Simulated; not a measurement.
# MgSc2S4 (Fd-3m): Mg_i (4-fold void), q = 0, part 2 of 2

One charge state (0) of a self-interstitial in MgSc2S4 (Fd-3m), run in a cell of 56 host atoms with 1 Mg put in.

Plane-wave PAW DFT, PBEsol; relaxation and single points of a defect supercell.

So far: Starting point; Relaxing the atoms, PBEsol.

## 2. Relaxing the atoms, PBEsol (continued)

Level of this step: plane-wave PAW DFT, PBEsol; relaxation of all atoms of a defect supercell.

Step by step:

| step | energy less that of the first step (eV) | largest force component (eV/Å) |
| --- | --- | --- |
| 1 | 0.0000 | 3.5104 |
| 2 | -1.9860 | 1.6546 |
| 3 | -2.5887 | 0.4771 |
| 4 | -2.7450 | 0.1957 |
| 5 | -2.7649 | 0.0648 |
| 6 | -2.7661 | 0.0325 |
| 7 | -2.7667 | 0.0427 |
| 8 | -2.7679 | 0.0060 |
| 9 | -2.7679 | 0.0060 |
| 10 | -2.7681 | 0.0059 |
| 11 | -2.7657 | 0.0293 |
| 12 | -2.7683 | 0.0051 |
| 13 | -2.7673 | 0.0237 |
| 14 | -2.7684 | 0.0036 |
| 15 | -2.7684 | 0.0059 |

Relaxation steps 11, 13 were tried and not accepted.

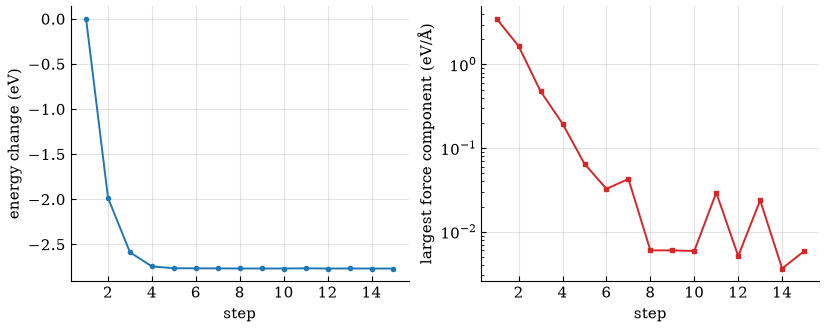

Energy and largest force along the relaxation.

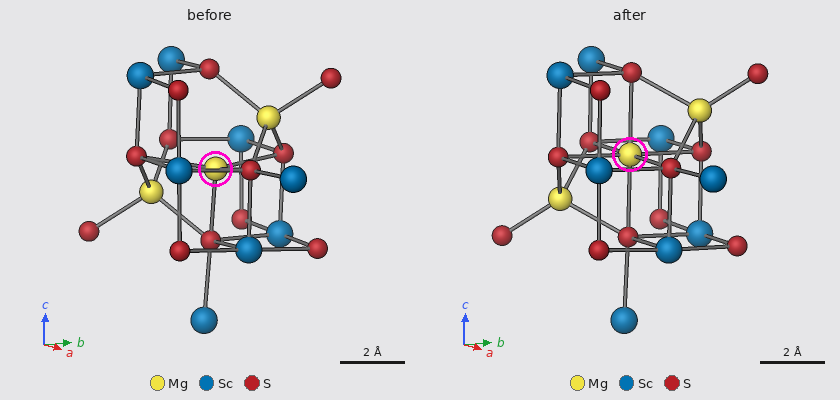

Before and after: the atoms that start within 5 Å of the centre. Mg57, which moves most, is ringed if it is among them.

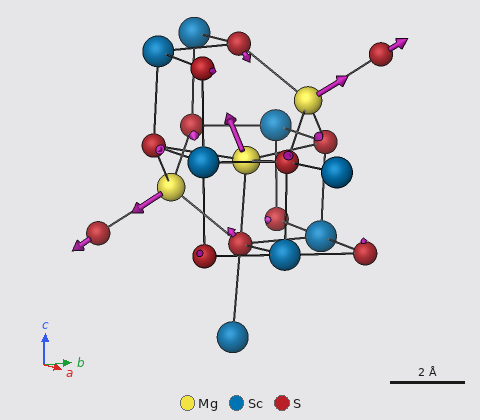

Displacements in the relaxation from the typed sites near the centre, exaggerated, the mean shift taken out; the longest in the cell stands for 0.54 Å.

The atoms that moved most (Å, from the sites as typed, ahead of the random displacement, the mean shift of all atoms taken out):

| atom | dx | dy | dz | length |
| --- | --- | --- | --- | --- |
| Mg57 | -0.385 | 0.000 | 0.385 | 0.544 |
| Mg5 | 0.257 | 0.251 | 0.244 | 0.434 |
| Mg1 | -0.244 | -0.251 | -0.257 | 0.434 |
| S32 | -0.145 | -0.153 | -0.160 | 0.265 |
| S41 | 0.159 | 0.154 | 0.146 | 0.265 |
| S35 | 0.115 | -0.044 | -0.078 | 0.146 |
| S37 | 0.078 | 0.044 | -0.115 | 0.146 |
| S53 | 0.052 | -0.108 | 0.064 | 0.136 |

The largest force component ends at 0.0058 eV/Å, within the tolerance of 0.02 eV/Å. The energy fell by 2.77 eV, counted from the randomly displaced start.

Neighbours of Mg57 at the end:

| atom | distance (Å) |
| --- | --- |
| S35 | 2.622 |
| S25 | 2.622 |
| S49 | 2.622 |
| S37 | 2.623 |
| S53 | 2.623 |
| S46 | 2.623 |
| Mg5 | 2.725 |
| Mg1 | 2.725 |

## 3. Levels and charges at this geometry

Defect states can disperse in a cell of this size, so the energy is taken again at a 2×2×2 shifted mesh, on the relaxed structure. This run also reports how far each state near the gap is spread, and the spin density at the nuclei.

The sampling is now a 2×2×2 shifted mesh.

q0_M2.point/input.yaml

```yaml
crystal:
  checkpoint: "../q0_M2.relax.run"
  host: checkpoint
basis:
  ecutwfc: 420
  xc_grid: 2
hamiltonian:
  xc: pbesol
kpoints:
  mp_grid: { grid: [2, 2, 2], shift: [0.5, 0.5, 0.5] }
magnetization:
  spin_polarized: true
  initial_magnetization: 2
  spin_locking: { lock_magnetization: hard }
scf:
  occupations: { method: fermi_dirac, width: 0.01 }
  max_iter: 80
output:
  forces: true
  eigenvalues: true
  charged_corrections:
    epsilon: 6.61
    static_epsilon: 15.67
    defect_position: [0.161988, 0.125, 0.088012]
  eigenstates: { localisation: true }
  populations: true
  efg: {}
  band_densities: [{ bands: [v1, v1] }, { bands: [c1, c1] }]
  write_density: true
  write_potential: true
  volumetric_format: npy
checkpoint:
  read: "../q0_M2.relax.run"
  write: "../q0_M2.point.run"
  compress: false
  write_wavefunctions: false
  write_every: 100000
```

Launch:

```console
> dft run input.yaml --threads 4 --pin off --max-ram 14131MiB --backend cpu --events-out ev --progress --plain --runs-dir out
```

Numbers of over 12 decimals in the logs are rounded to 6 here.

Output:

```text
[...]
crystal.checkpoint: the structure is that of <dir>, a `relax` run, at its step 15: its result, under pbesol at a charge of 0 e; 57 atoms read, 0 with a starting moment; crystal.structure_sha256 for this input is
[...]
Crystal: 57 atoms, lattice volume = 1184.527 Å³
Basis set: ecut = 420 eV, 23031 PW (Γ), exchange–correlation on 144×144×144 points (8 copies of the dense FFT grid, shifted against one another)
Bands: 287, of which v1, the nominal top of the filled ones, is band 229 counted from 1 (228 counted from 0)
Symmetry: 1 space group operations
[...]
k-points: 4 of 8 (time reversal used)
[...]
Stability of the state it starts from, as read at its close in the collinear treatment: not read negative (Ritz values of 1 − χ₀K, real part plus size of imaginary part, from 0.45 to 0.46, by its mixing steps under no symmetry); [...]
Starting moments: Σ|m| = 2 μB on 57 of 57 sites; this step starts from the density that it was given
[...]
iter 1 solved again at ethr=1.18e-6 eV; its pass at ethr=3.10e-3 eV (dr2=5.39e-3 eV) is discarded
SCF iter   1: F=—  HF=-79408.414612 eV  |F-HF|=—  |Δ(HF+E_count)|=         —  Δρ=5.79e-4 (↑5.79e-4 ↓3.15e-4)  dr2=6.04e-3  dr2_m=1.26e-3  M=2.000 μB ∫|m|=2.119 μB  β_m=0.30  ethr=1.18e-6  ⟨swp⟩=5.0  Hψ=14785  notcnv=0
[...]
spin=Collinear: Kerker preconditioning applied to the charge; magnetization (m = ρ↑ − ρ↓) channel mixes plain (no charge-response kernel on spin).
SCF iter   2: F=—  HF=-79408.415255 eV  |F-HF|=—  |Δ(HF+E_count)|=   6.43e-4  Δρ=4.17e-4 (↑4.17e-4 ↓2.39e-4)  dr2=3.13e-3  dr2_m=6.89e-4  M=2.000 μB ∫|m|=2.118 μB  β_m=0.65  ethr=1.18e-6  ⟨swp⟩=1.6  Hψ=2344  notcnv=0
[...]
SCF iter  10: F=-79408.417176 eV  HF=-79408.417176 eV  |F-HF|=1.51e-9  |Δ(HF+E_count)|=  9.02e-10  Δρ=1.78e-7 (↑1.78e-7 ↓1.52e-7)  dr2=3.75e-9  dr2_m=1.84e-11  M=2.000 μB ∫|m|=2.117 μB  ethr=6.52e-12  ⟨swp⟩=6.5  Hψ=11024  notcnv=0
SCF 1 converged in 10 iterations: F = -79408.417176 eV  dr2 = 3.75e-9
[...]
SCF converged after 10 iterations
[...]
Magnetization: 2.0000 μB (230.0000 up, 228.0000 down)
Absolute magnetization: 2.1191 μB (∫|ρ↑−ρ↓|, with the PAW one-centre terms)
[...]
Per-site moments (μB) at R_I (Å): [(0.00580299, 0.936153), (0.00626065, 0.997934), (0.00625908, 0.997902), [... 54 left out ...]
Free energy (F): -79408.417176 eV
[...]
Internal energy: -79408.407619 eV  (E = F + TS)
E sigma→0 (E₀):  -79408.412397 eV
Entropy (-TS):   -0.009556 eV (-0.168 meV/atom)
Fermi energy:    7.998888 (↑ 8.057383, ↓ 6.971206) eV
[...]
--- Forces (eV/Å), atoms counted from 1 ---
  atom   1  Mg    -0.00265402    -0.00165005    -0.00504650
  atom   2  Mg     0.00682664    -0.00031060    -0.00168638
  [... 2 atoms left out ...]
  atom   5  Mg     0.00443131     0.00257333     0.00238404
  [... 11 atoms left out ...]
  atom  17  Sc     0.02914403    -0.00034762    -0.02924257
  [... 7 atoms left out ...]
  atom  25  S     -0.02162984    -0.03129555     0.05293019
  [... 9 atoms left out ...]
  atom  35  S      0.02583933    -0.05371905     0.02995753
  [... 1 atom left out ...]
  atom  37  S     -0.03040849     0.05312312    -0.02761744
  [... 8 atoms left out ...]
  atom  46  S      0.03251771     0.02620513    -0.04839218
  [... 2 atoms left out ...]
  atom  49  S     -0.05177146     0.03092674     0.02255506
  [... 3 atoms left out ...]
  atom  53  S      0.04777816    -0.02545079    -0.03157194
  [... 3 atoms left out ...]
  atom  57  Mg     0.00116837     0.00003992    -0.00131888
  max |Σ_I F_I| component: 4.20e-7 eV/Å
--- PAW observables at the nuclei: V_zz in 10²¹ V/m², potentials from the cell's mean, atoms counted from 1 ---
  atom   1  Mg V_zz =    -2.309984   η = 0.0031   by run symmetry: allowed
            electrostatic potential = -1100.652534 V   contact ρ = 7763.986642 e/Å³   contact ρ_s (e/Å³): all electrons +0.292140, valence +0.290442
  [... 6 lines on atoms farther from the defect left out ...]
  atom   5  Mg V_zz =    -2.310008   η = 0.0015   by run symmetry: allowed
[...]
atom  17  Sc V_zz =    -0.746572   η = 0.5508   by run symmetry: allowed
[...]
atom  25  S  V_zz =    +3.659478   η = 0.7781   by run symmetry: allowed
[...]
atom  35  S  V_zz =    +3.654443   η = 0.7804   by run symmetry: allowed
[...]
atom  37  S  V_zz =    +3.652187   η = 0.7803   by run symmetry: allowed
[...]
atom  46  S  V_zz =    +3.650561   η = 0.7794   by run symmetry: allowed
[...]
atom  49  S  V_zz =    +3.658310   η = 0.7777   by run symmetry: allowed
[...]
atom  53  S  V_zz =    +3.651846   η = 0.7790   by run symmetry: allowed
[...]
atom  57  Mg V_zz =    +0.013045   η = 0.3715   by run symmetry: allowed
[...]
--- Band table (eV; the first three rows and the last of 8) ---
[...]
[... further k-points left out ...]
--- Löwdin populations: 57 sites ---
  site symbol       q [e]    m [muB]
     0     Mg      8.5711     0.0131
     1     Mg      8.5683     0.0135
  [... 2 atoms left out ...]
     4     Mg      8.5711     0.0131
  [... 11 atoms left out ...]
    16     Sc     10.2261     0.1433
  [... 7 atoms left out ...]
    24      S      6.7930    -0.0030
  [... 9 atoms left out ...]
    34      S      6.7928    -0.0030
  [... 1 atom left out ...]
    36      S      6.7927    -0.0030
  [... 8 atoms left out ...]
    45      S      6.7929    -0.0029
  [... 2 atoms left out ...]
    48      S      6.7929    -0.0029
  [... 3 atoms left out ...]
    52      S      6.7929    -0.0029
  [... 3 atoms left out ...]
    56     Mg      8.5675     0.0123
  spilling = 0.005446 (of n_electrons = 458.000000)
--- Band densities, each state counted as filled ---
  window                                       electrons  max residual (eV)  cut levels
  bands: [v1, v1]                    1.000000 + 1.000000             1.1e-4           0
  bands: [c1, c1]                    1.000000 + 1.000000             9.9e-5           0
```

The job ended after 3 min (4 threads of Intel Xeon Platinum 8375C at 2.90GHz (Ice Lake), shared host; peak memory 6.4 GiB).

Under PBEsol at a 2×2×2 shifted mesh the largest force component on this structure is 0.05 eV/Å.

From eigenstates.tsv, first k-point; energies on the run's zero. The participation number counts the atoms that a state is spread over, of 57; bands count from 0.

| spin | band | energy (eV) | occupation | participation | largest share on | share |
| --- | --- | --- | --- | --- | --- | --- |
| down | 222 | 5.553 | 1.00 | 16.2 | S26 | 0.10 |
| down | 223 | 5.583 | 1.00 | 32.5 | S32 | 0.07 |
| down | 224 | 5.584 | 1.00 | 33.0 | S32 | 0.07 |
| down | 225 | 5.701 | 1.00 | 32.5 | S31 | 0.05 |
| down | 226 | 5.950 | 1.00 | 37.2 | S32 | 0.04 |
| down | 227 | 5.959 | 1.00 | 37.4 | S32 | 0.04 |
| down | 228 | 7.949 | 0.00 | 33.3 | Sc10 | 0.06 |
| down | 229 | 8.128 | 0.00 | 30.4 | Sc21 | 0.05 |
| down | 230 | 8.171 | 0.00 | 30.3 | Sc22 | 0.05 |
| down | 231 | 8.299 | 0.00 | 31.5 | Sc21 | 0.06 |
| down | 232 | 8.300 | 0.00 | 31.5 | Sc17 | 0.06 |
| up | 224 | 5.575 | 1.00 | 33.0 | S32 | 0.07 |
| up | 225 | 5.691 | 1.00 | 32.4 | S31 | 0.05 |
| up | 226 | 5.942 | 1.00 | 37.2 | S32 | 0.04 |
| up | 227 | 5.951 | 1.00 | 37.4 | S32 | 0.04 |
| up | 228 | 7.835 | 1.00 | 30.9 | Sc10 | 0.06 |
| up | 229 | 8.049 | 0.70 | 29.9 | Sc19 | 0.05 |
| up | 230 | 8.095 | 0.02 | 29.8 | Sc22 | 0.05 |
| up | 231 | 8.217 | 0.00 | 31.0 | Sc21 | 0.06 |
| up | 232 | 8.220 | 0.00 | 31.0 | Sc17 | 0.06 |
| up | 233 | 8.329 | 0.00 | 32.2 | Sc12 | 0.06 |
| up | 234 | 8.519 | 0.00 | 27.8 | Sc12 | 0.06 |

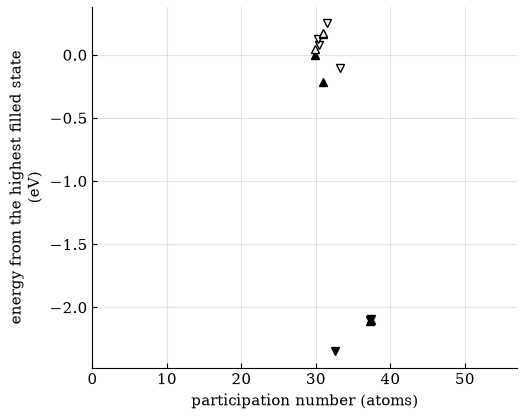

States next to the filling edge at the first k-point: energy against spread. Filled marks are occupied, open marks empty; triangles up and down are the spins.

Valence electrons by atom (Löwdin), nearest atoms first, with the excess over far atoms of the same element, which can also hold differences between inequivalent host sites (the log counts sites from 0):

| atom | distance from the centre (Å) | electrons | excess |
| --- | --- | --- | --- |
| Mg57 | 0.54 | 8.568 | -0.001 |
| S49 | 2.26 | 6.793 | 0.089 |
| S25 | 2.27 | 6.793 | 0.089 |
| S53 | 2.68 | 6.793 | 0.089 |
| S46 | 2.69 | 6.793 | 0.089 |
| Mg1 | 2.78 | 8.571 | 0.003 |
| Mg5 | 2.78 | 8.571 | 0.003 |
| S35 | 3.03 | 6.793 | 0.089 |

The largest moments in the atoms' spheres: Sc11 0.10, Sc9 0.10, Sc10 0.10, Sc17 0.08, Sc15 0.08, Sc19 0.08 μB.

Isotropic hyperfine couplings from the contact spin densities (Fermi contact term with core polarisation, no dipolar part), the largest:

| atom | isotope | distance from the centre (Å) | contact spin density (e/Å³) | A (MHz) |
| --- | --- | --- | --- | --- |
| Mg1 | 25Mg | 2.78 | 0.292 | -5.9 |
| Mg5 | 25Mg | 2.78 | 0.292 | -5.9 |
| Mg6 | 25Mg | 5.43 | 0.280 | -5.7 |
| Mg2 | 25Mg | 6.13 | 0.280 | -5.7 |
| Mg4 | 25Mg | 5.43 | 0.280 | -5.7 |
| Mg8 | 25Mg | 6.13 | 0.280 | -5.7 |
| Mg3 | 25Mg | 5.79 | 0.280 | -5.7 |
| Mg7 | 25Mg | 5.79 | 0.280 | -5.7 |
| Mg57 | 25Mg | 0.54 | 0.238 | -4.8 |
| Sc11 | 45Sc | 4.92 | -0.0481 | -3.9 |

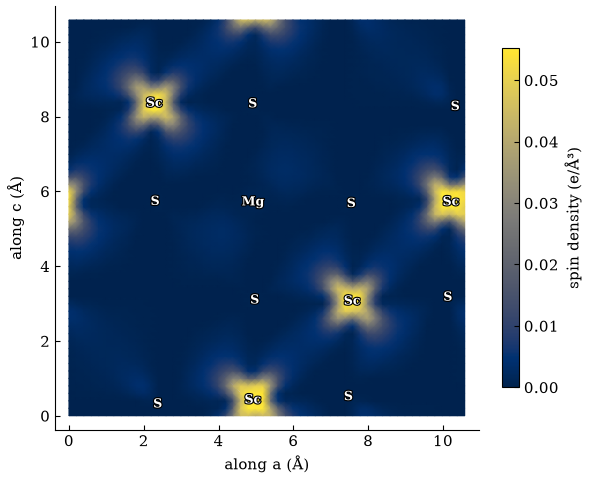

Spin density in the ac plane at fractional y = 0.125, through the centre, with atoms of Sc and S and Mg within 0.45 Å of it.

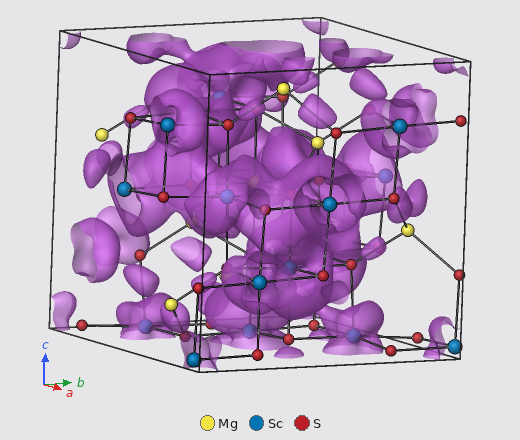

Surface of spin density = 0.0021 e/Å³, which holds about 70 % of the integral of its size.

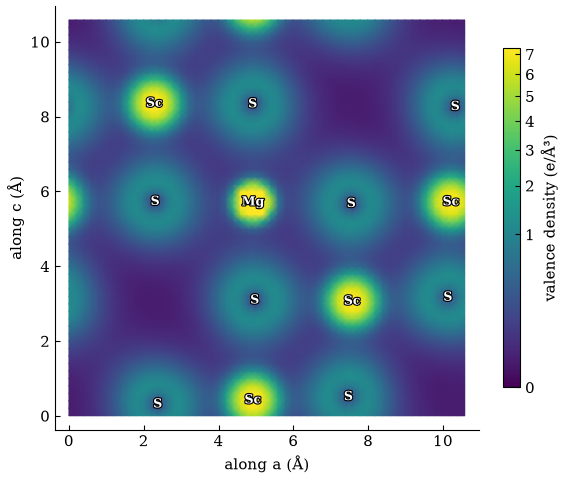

Valence density in the ac plane at fractional y = 0.125, through the centre, with atoms of Sc and S and Mg within 0.45 Å of it. It is the smooth field of the valence electrons, not physical close to the nuclei. The colour scale is stretched toward low values.

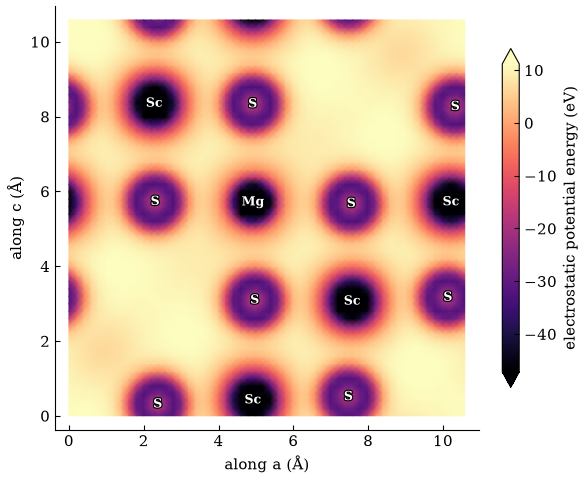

Electrostatic potential energy in the ac plane at fractional y = 0.125, through the centre, with atoms of Sc and S and Mg within 0.45 Å of it. With pseudopotentials it is smooth inside the atoms' cores, unlike the true potential.

## 4. Summary of results

```yaml
charge: 0
total_moment: 2.00 μB, locked in the input
energy_over_the_lowest_state_of_this_charge_uncorrected: 0.11 eV
energy_gained_in_the_first_finished_relaxation_of_this_state_as_set_up: 2.77 eV, from the start as set up
largest_displacement_from_the_places_given_at_the_start: 0.54 Å
neighbours_of_mg57: S 2.62, S 2.62, S 2.62, S 2.62, S 2.62, S 2.62 Å
states_at_the_filling_edge: filled in part
```

In words: At charge 0 the cell relaxes by 2.77 eV from its start (a figure that depends in part on that start) in its first finished relaxation; after the last one (PBEsol) atoms stand up to 0.54 Å from the places given at the start. Another run of this charge, with another spin or start, lies 0.11 eV lower under PBEsol at a 2×2×2 shifted mesh, a margin that sampling or further relaxation can turn. The energy fell by 2.768 eV from the randomly displaced start; against the sites as typed, Mg57 ends farthest off, by 0.54 Å, once the mean shift is taken out. Under PBEsol at a 2×2×2 shifted mesh, some levels at the filling edge are filled in part, under a smearing of 0.01 eV. Under PBEsol the spin or a carrier reads as spread out; as far as it is, those hyperfine couplings shrink as the cell grows and aren't those of a centre alone. Keep in mind: PBEsol makes the gap too small and tends to spread out bound carriers.

[Logs are printed without paths, hosts, clocks, repeated set-up lines and the standing remarks that a program may print on its own settings, such as how far it seeks lower states.]

[Hosts, paths, dates, database ids (printed as entryN), source tags and the programs' standing remarks are cut or masked in the printed files.]

[A defect's name tells the site on which it was built; relaxed atoms can leave that site.]

[For some hosts the program warned that the k-mesh of the response run may be too coarse for force constants and the static dielectric constant; such warnings are not shown here.]
